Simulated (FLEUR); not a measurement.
# C: 5 runs along one coordinate

System: C (P6₃/mmc, 4 atoms in the cell).
Method: Kohn-Sham DFT of a periodic cell, BH, all-electron, no spin polarisation (FLEUR MaX-R8.1 (later development tree)).

The 5 runs differ only in the geometry, by an even scaling of the cell at fixed fractional positions. The structure derives from an entry of the Crystallography Open Database.

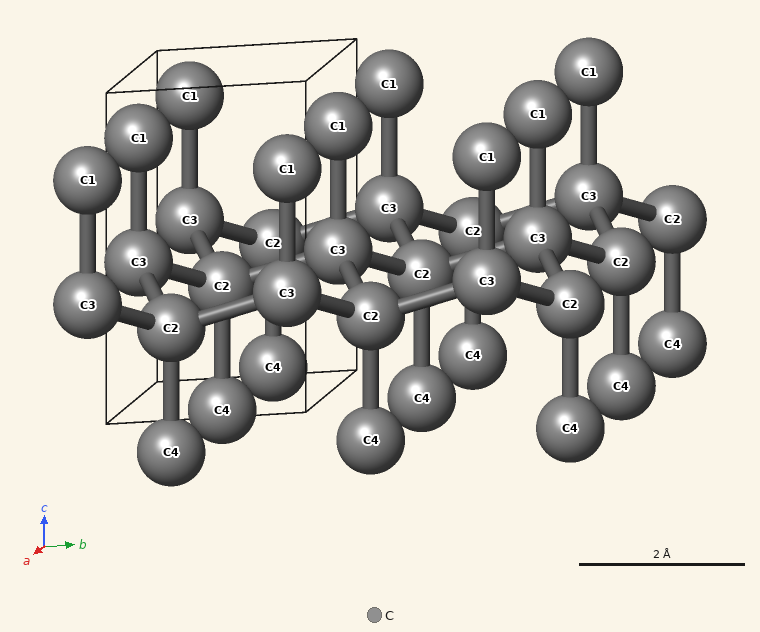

Figure 1. The structure of run 3 (ball-and-stick view of the cell of the calculation, repeated 3 × 3 × 1, seen slightly off an axis; atoms are numbered from 1 in the order of the input).

### Input of run 3
```
<?xml version="1.0" encoding="UTF-8" standalone="no"?>
<fleurInput fleurInputVersion="0.39">
   <comment>
      C                                                                                                   
   </comment>
   <calculationSetup>
      <cutoffs Kmax="5.34" Gmax="16.6" GmaxXC="16.6" numbands="0"/>
      <scfLoop itmax="60" minDistance="0.00001" maxIterBroyd="15" imix="Anderson" alpha="0.05" precondParam="0.0" spinf="2.0" sdNocoIR="T"/>
      <coreElectrons ctail="T" frcor="F" kcrel="0" coretail_lmax="0"/>
      <xcFunctional name="bh" relativisticCorrections="F"/>
      <magnetism jspins="1"/>
      <soc l_soc="F" theta="0.0" phi="0.0" spav="F"/>
      <expertModes spex="0" secvar="F"/>
      <geometryOptimization l_f="F" forcealpha="1.0" forcemix="BFGS" epsdisp="0.00001" epsforce="0.00001"/>
      <ldaU l_linMix="F" mixParam="0.05" spinf="1.0"/>
   </calculationSetup>
   <cell>
      <bzIntegration valenceElectrons="16.0" mode="hist" fermiSmearingEnergy="0.00183747">
         <kPointListSelection listName="default-1"/>
         <!-- k-points included here -->
         <xi:include xmlns:xi="http://www.w3.org/2001/XInclude" href="kpts.xml"> </xi:include>
      </bzIntegration>
      <!-- symmetry operations included here -->
      <xi:include xmlns:xi="http://www.w3.org/2001/XInclude" href="sym.xml"> </xi:include>
      <bulkLattice scale="1.0000000000">
         <bravaisMatrix>
            <row-1>    4.7660782588536597     0.0000000000000000     0.0000000000000000</row-1>
            <row-2>   -2.3830391294268298     4.1275448486208255     0.0000000000000000</row-2>
            <row-3>    0.0000000000000000     0.0000000000000000     7.7830260167775593</row-3>
         </bravaisMatrix>
      </bulkLattice>
   </cell>
   <atomSpecies>
      <species name="Carbon (C)" element="C" atomicNumber="6">
         <mtSphere radius="1.31" gridPoints="447" logIncrement="0.023"/>
         <atomicCutoffs lmax="8" lnonsphr="6"/>
         <electronConfig flipSpins="F">
            <coreConfig>(1s1/2)</coreConfig>
            <valenceConfig>(2s1/2) (2p1/2) (2p3/2)</valenceConfig>
            <stateOccupation state="(2p1/2)" spinUp="0.333333" spinDown="0.333333"/>
            <stateOccupation state="(2p3/2)" spinUp="0.666667" spinDown="0.666667"/>
         </electronConfig>
         <energyParameters s="2" p="2" d="3" f="4"/>
         <lo type="SCLO" l="0" n="2" eDeriv="2"/>
         <lo type="SCLO" l="1" n="2" eDeriv="2"/>
         <lo type="SCLO" l="2" n="3" eDeriv="2"/>
      </species>
   </atomSpecies>
   <atomGroups>
      <atomGroup species="Carbon (C)">
         <relPos label="                   1">-1.000/3.000 1.000/3.000 -1.000/16.000</relPos>
         <relPos label="                   2">1.000/3.000 -1.000/3.000 7.000/16.000</relPos>
         <relPos label="                   3">-1.000/3.000 1.000/3.000 -7.000/16.000</relPos>
         <relPos label="                   4">1.000/3.000 -1.000/3.000 1.000/16.000</relPos>
         <force calculate="T" relaxXYZ="TTT"/>
      </atomGroup>
   </atomGroups>
   <output dos="F" band="F" slice="F">
      <checks vchk="F" cdinf="F"/>
      <bandDOS minEnergy="-.5*Htr" maxEnergy="0.5*Htr" sigma="0.015" storeEVData="T"/>
      <vacuumDOS vacdos="F" integ="F" star="F" nstars="0" locx1="0.0" locy1="0.0" locx2="0.0" locy2="0.0" nstm="0" tworkf="0.0"/>
      <unfoldingBand unfoldBand="F" supercellX="1" supercellY="1" supercellZ="1"/>
      <plotting iplot="0" polar="F">
         <plot TwoD="T" vec1="  1.0  0.0  0.0" vec2="  0.0  1.0  0.0" vec3="  0.0  0.0  1.0" zero="  0.0  0.0  0.0" file="plot"/>
      </plotting>
      <chargeDensitySlicing numkpt="0" minEigenval="0.0" maxEigenval="0.0" nnne="0" pallst="F"/>
      <specialOutput eonly="F"/>
      <moessbauerParams electricFieldGradient="T" isomerShift="T" coreHyperfine="T" valenceHyperfine="T"/>
      <magneticCircularDichroism mcd="F" energyLo="-10.0" energyUp="0.0"/>
   </output>
  <!-- We include the file relax.xml here to enable relaxations (see documentation) -->
  <xi:include xmlns:xi="http://www.w3.org/2001/XInclude" href="relax.xml"> <xi:fallback/> </xi:include>
</fleurInput>
```

Command:
```bash
inpgen -f crystal.txt -profile fastHighL; fleur_MPI
```

Run 4 has the same physical settings and fractional positions; its lattice vectors (Å) are:
```
   2.555289    0.000000    0.000000
  -1.277645    2.212945    0.000000
   0.000000    0.000000    4.172798
```

### Results, with one run withheld

```csv
run,volume per atom (Å³),"free energy per atom, from the lowest run given (meV)",gap on the mesh (eV)
1,5.332,8.01,2.98
2,5.445,0.00,3.05
3,5.672,5.14,3.18
4,5.899,?,?
5,6.012,56.81,3.35
```

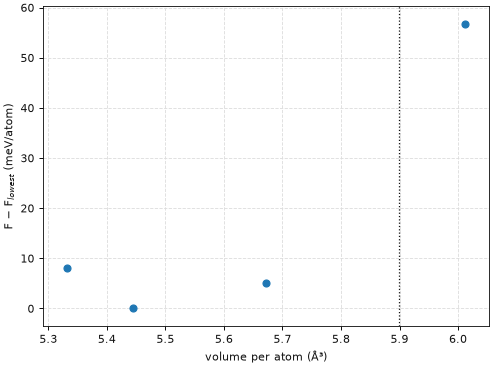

Figure 2. Free energy per atom of the runs given; the dotted line marks run 4.

Estimate the energy of run 4 from the others.

A quadratic polynomial in V^(−2/3) (the Birch–Murnaghan form), fitted to the 4 runs given, misses them by at most 0.05 meV per atom. With x = V^(−2/3) − 0.31690 Å⁻², it reads F = 0.91271 − 1269.7 x + 1.7981e+05 x² (meV per atom). At run 4 it gives 34.57 meV per atom, and the run itself gives 34.47. The fit has its minimum at 5.513 Å³ per atom, where V d²F/dV² gives 477 GPa. Cell shape and fractional positions are held, so this is the stiffness under even scaling; the relaxed bulk modulus wasn't computed. The gap on the mesh goes, without turning, from 2.98 eV in run 1 to 3.35 eV in run 5; run 4 has 3.30 eV. These are gaps of this functional on this mesh, which can miss the band edges; they aren't the measured gap.

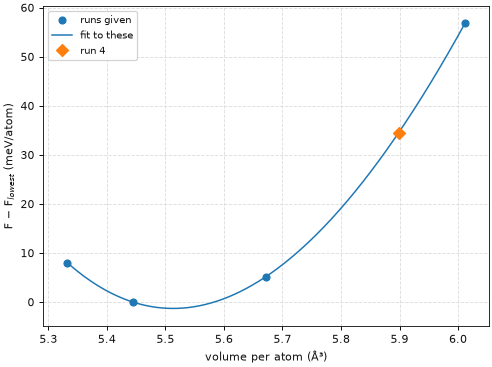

Figure 3. The fit and the withheld run.

### Output (run 4)
```
Welcome to FLEUR        (www.flapw.de)
      MaX-Release 8.1          (www.max-centre.eu)

 ========== k-point set info ==========
 Selected k-point list: default-1
 k-point list type: mesh
 12 x 12 x 7
 Number of k points: 76

 ------------Calculation Setup---------------------------
 Number of MPI-tasks      :            1
 Number of PE/node        :            1
 Number of OMP-threads    :            1
 Most efficient MPI parallelization for:
           1           2           4          19          38          76
 Additional eigenvalue parallelization possible
 Number of basis functions:          488
 Approximate size of matrices (H+S) per k-point:         0.004 GB
 --------------------------------------------------------

 Iteration:     1   Distance:      24.36273228 me/bohr^3

 Iteration:     2   Distance:      22.94908547 me/bohr^3

 Iteration:     3   Distance:       3.79975569 me/bohr^3

 Iteration:     4   Distance:       1.53723793 me/bohr^3

 Iteration:     5   Distance:       0.25976372 me/bohr^3

 Iteration:     6   Distance:       0.04430914 me/bohr^3

 Iteration:     7   Distance:       0.00910065 me/bohr^3

 Iteration:     8   Distance:       0.00072469 me/bohr^3

 Iteration:     9   Distance:       0.00037222 me/bohr^3

 Iteration:    10   Distance:       0.00002685 me/bohr^3

 Iteration:    11   Distance:       0.00000968 me/bohr^3

 ********************************************************************
 Run finished successfully
 Stop message:
   all done
 ********************************************************************
```

Cost: 5 timed runs behind this (BH equation of state; inputs of 4 atoms) needed 68 to 81 s of wall time each (median 75 s), on one thread of AMD EPYC 7571. The hosts were shared with other jobs.
